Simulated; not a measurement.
# SiC (P6_3mc): V_C (site 1), q = +2, part 2 of 2

How does the lattice of SiC (P6_3mc) respond to V_C (site 1) at charge +2, and which states lie at the filling edge? The model is a cell of 108 host atoms with 1 C taken out.

Plane-wave PAW DFT, r2SCAN; relaxation and single points of a defect supercell at fixed charge in a uniform background.

So far: Starting point; Relaxation, r2SCAN.

### 3. Single point on the relaxed structure

Level of this step: plane-wave PAW DFT, r2SCAN; single point of a charged defect supercell on the structure relaxed with r2SCAN; PAW set soft_1.

Defect states can disperse in a cell of this size, so the energy is taken again at a 2×2×2 shifted mesh, on the relaxed structure. This run also reports how far each state near the gap is spread.

The sampling is now a 2×2×2 shifted mesh.

File qp2.point/input.yaml:

```yaml
crystal:
  checkpoint: "../qp2.relax.run"
  host: checkpoint
total_charge: 2
basis:
  ecutwfc: 500
  xc_grid: 2
hamiltonian:
  xc: r2scan
  pseudopotentials: { kind: paw, paw: { folder: soft_1 } }
kpoints:
  mp_grid: { grid: [2, 2, 2], shift: [0.5, 0.5, 0.5] }
scf:
  occupations: { method: fermi_dirac, width: 0.01 }
  max_iter: 80
output:
  forces: true
  eigenvalues: true
  charged_corrections:
    epsilon: [7.09, 7.09, 7.35]
    static_epsilon: [10.43, 10.43, 10.95]
    defect_position: [0.555556, 0.444444, 0.541528]
  eigenstates: { localisation: true }
  populations: true
checkpoint:
  read: "../qp2.relax.run"
  write: "../qp2.point.run"
  compress: false
  write_wavefunctions: false
  write_every: 100000
```

On the command line:

```sh
> dft run input.yaml --threads 4 --pin off --max-ram 15073MiB --backend cpu --events-out ev --progress --plain --runs-dir out
```

Numbers of over 12 decimals in the logs are rounded to 6 here.

The program printed:

```text
[...]
crystal.checkpoint: the structure is that of <dir>, a `relax` run, at its step 6: its result, under r2scan at a charge of 2 e; 107 atoms read, 0 with a starting moment; crystal.structure_sha256 for this input is
[...]
Crystal: 107 atoms, lattice volume = 1219.587 Å³
Basis set: ecut = 500 eV, 30975 PW (Γ), exchange–correlation on 144×144×240 points (8 copies of the dense FFT grid, shifted against one another)
Bands: 320, of which v1, the nominal top of the filled ones, is band 213 counted from 1 (212 counted from 0)
Symmetry: 1 space group operations
[...]
k-points: 4 of 8 (time reversal used)
[...]
SCF iter   7: F=-47889.335101 eV  HF=-47889.335101 eV  |F-HF|=7.42e-10  |Δ(HF+E_count)|=   5.74e-8  Δρ=9.75e-7  dr2=1.46e-8  dr2_τ=5.85e-10  ethr=2.35e-11  ⟨swp⟩=8.0  Hψ=5132  notcnv=0
SCF 1 converged in 7 iterations: F = -47889.335101 eV  dr2 = 1.46e-8
[...]
SCF converged after 7 iterations
Free energy (F): -47889.335101 eV
[...]
Internal energy: -47889.335101 eV  (E = F + TS)
E sigma→0 (E₀):  -47889.335101 eV
Fermi energy:    9.069191 eV
[...]
--- Forces (eV/Å), atoms counted from 1 ---
  atom   1  Si     0.03499540    -0.02284929     0.03205619
  atom   2  Si    -0.04161124     0.03863468     0.01202647
  [... 20 atoms left out ...]
  atom  23  C     -0.10353394    -0.04275377    -0.03801282
  [... 23 atoms left out ...]
  atom  47  C     -0.00520059     0.06756884    -0.00681154
  [... 3 atoms left out ...]
  atom  51  Si     0.00046417     0.00319081     0.11931708
  [... 1 atom left out ...]
  atom  53  Si     0.01115557     0.04330036     0.01309562
  [... 3 atoms left out ...]
  atom  57  C      0.00014203    -0.00515663    -0.04213095
  [... 12 atoms left out ...]
  atom  70  C     -0.01409974     0.09511719    -0.03278749
  [... 17 atoms left out ...]
  atom  88  Si     0.11034405    -0.06507255    -0.02758087
  [... 5 atoms left out ...]
  atom  94  C     -0.06664693    -0.03864013    -0.01284669
  [... 5 atoms left out ...]
  atom 100  Si    -0.02873875    -0.01485067     0.00513513
  [... 5 atoms left out ...]
  atom 106  C      0.04282337    -0.11377455     0.06185945
  [... 1 atom left out ...]
  max |Σ_I F_I| component: 8.68e-2 eV/Å
[...]
F Makov-Payne    = n/a  (the rows are of the electrons' constant alone; dft place-levels tells what screens the charge)
[...]
--- Band table (eV) ---
[...]
[... further k-points left out ...]
--- Löwdin populations: 107 sites ---
  site symbol       q [e]
     0     Si      2.9761
     1     Si      2.9745
  [... 20 atoms left out ...]
    22      C      4.8881
  [... 23 atoms left out ...]
    46      C      4.8866
  [... 3 atoms left out ...]
    50     Si      3.0984
  [... 1 atom left out ...]
    52     Si      3.1319
  [... 3 atoms left out ...]
    56      C      4.8911
  [... 12 atoms left out ...]
    69      C      4.8881
  [... 17 atoms left out ...]
    87     Si      3.1737
  [... 5 atoms left out ...]
    93      C      4.8865
  [... 5 atoms left out ...]
    99     Si      3.1349
  [... 5 atoms left out ...]
   105      C      4.8950
  [... 1 atom left out ...]
  spilling = 0.009716 (of n_electrons = 426.000000)
```

Wall time 2.7 min (4 threads of Arm Neoverse V2, shared host); peak memory 8.5 GiB.

Under r2SCAN at a 2×2×2 shifted mesh the largest force component on this structure is 0.18 eV/Å, so it isn't at rest in these settings.

States next to the filling edge at the first k-point, on the run's own zero (eigenstates.tsv). The participation number counts the atoms that a state is spread over, of 107; bands count from 0.

| spin | band | energy (eV) | occupation | participation | largest share on | share |
| --- | --- | --- | --- | --- | --- | --- |
| both | 207 | 7.577 | 2.00 | 62.9 | C48 | 0.04 |
| both | 208 | 7.682 | 2.00 | 66.4 | C10 | 0.04 |
| both | 209 | 7.756 | 2.00 | 67.6 | C95 | 0.03 |
| both | 210 | 7.808 | 2.00 | 68.1 | Si53 | 0.03 |
| both | 211 | 7.872 | 2.00 | 63.8 | Si88 | 0.04 |
| both | 212 | 7.987 | 2.00 | 62.8 | C24 | 0.03 |
| both | 213 | 9.900 | 0.00 | 9.4 | Si53 | 0.22 |
| both | 214 | 10.373 | 0.00 | 13.4 | Si51 | 0.20 |
| both | 215 | 10.409 | 0.00 | 12.0 | Si88 | 0.22 |
| both | 216 | 11.117 | 0.00 | 78.1 | Si51 | 0.03 |
| both | 217 | 11.183 | 0.00 | 96.0 | Si88 | 0.03 |

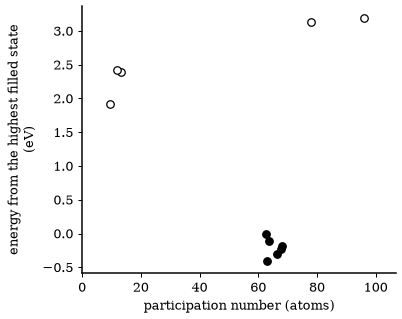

States next to the filling edge at the first k-point: energy against spread. Filled marks are occupied, open marks empty.

Under r2SCAN at the first k-point of a 2×2×2 shifted mesh, the highest filled state is spread over 63 of 107 atoms, and the lowest empty one, 1.91 eV above it, is spread over 9 of 107 atoms.

Valence electrons by atom (Löwdin), nearest atoms first, with the excess over far atoms of the same element, which can also hold differences between inequivalent host sites (the log counts sites from 0):

```csv
atom,distance from the centre (Å),electrons,excess
Si88,2.08,3.174,0.189
Si100,2.13,3.135,0.150
Si53,2.13,3.132,0.147
Si51,2.17,3.098,0.113
C70,3.16,4.888,-0.025
C23,3.17,4.888,-0.025
C94,3.17,4.887,-0.027
C47,3.17,4.887,-0.027
```

From the caveats of place-levels on the r2SCAN run of this state at a 2×2×2 shifted mesh, each cut to its opening words:

- charge +2: it parts from the run at its places by a charge that spreads by about 1.7 Å along one vector (1.4 Å or more is wide), by its potential at epsilon [7.09, 7.09, [...]

### 4. Results

```yaml
charge: +2
total_moment: none, the run has no spin polarisation
energy_gained_in_the_first_finished_relaxation_of_this_state_as_set_up: 4.03 eV, from the randomly displaced start
largest_displacement_from_the_ideal_sites: 0.22 Å
atoms_nearest_to_the_centre: Si 2.08, Si 2.13, Si 2.13, Si 2.17, C 3.16, C 3.17, C 3.17, C 3.17, C 3.17, C 3.17, C 3.18, C 3.18, C 3.18, C 3.18 Å
highest_filled_state_at_the_first_k_point: spread over 63 of 107 atoms
lowest_empty_state_at_the_first_k_point: 1.91 eV above it, spread over 9 of 107 atoms
```

What this shows: At charge +2 the cell relaxes by 4.03 eV from its start (a figure that depends in part on that start) in its first finished relaxation; after the last one (r2SCAN) atoms stand up to 0.22 Å from the ideal sites; at the first k-point the highest filled state is spread over 63 of 107 atoms and the lowest empty one lies 1.91 eV above it. place-levels (r2SCAN) holds charge +2 at 0 μB, and puts (+2/+1) at 1.32 eV above the valence top, with a gap of 2.36 eV. The energy fell by 4.028 eV from the randomly displaced start; against the sites as typed, Si51 ends farthest off, by 0.22 Å, once the mean shift is taken out. Against a neutral run at the same places, place-levels reads the difference in charge as wide (1.69 Å where it is widest against the cell, wide from 1.43 Å); the carrier so read can be that of either run. Limits: r2SCAN makes the gap too small and tends to spread out bound carriers; force components of up to 0.18 eV/Å remain in a run at the final settings.

[Logs are printed without paths, hosts, clocks, repeated set-up lines and the standing remarks that a program may print on its own settings, such as how far it seeks lower states.]

[Hosts, paths, dates, database ids (printed as entryN), source tags and the programs' standing remarks are cut or masked in the printed files.]

[A defect's name tells the site on which it was built; relaxed atoms can leave that site.]

[For some hosts the program warned that the k-mesh of the response run may be too coarse for force constants and the static dielectric constant; such warnings are not shown here.]
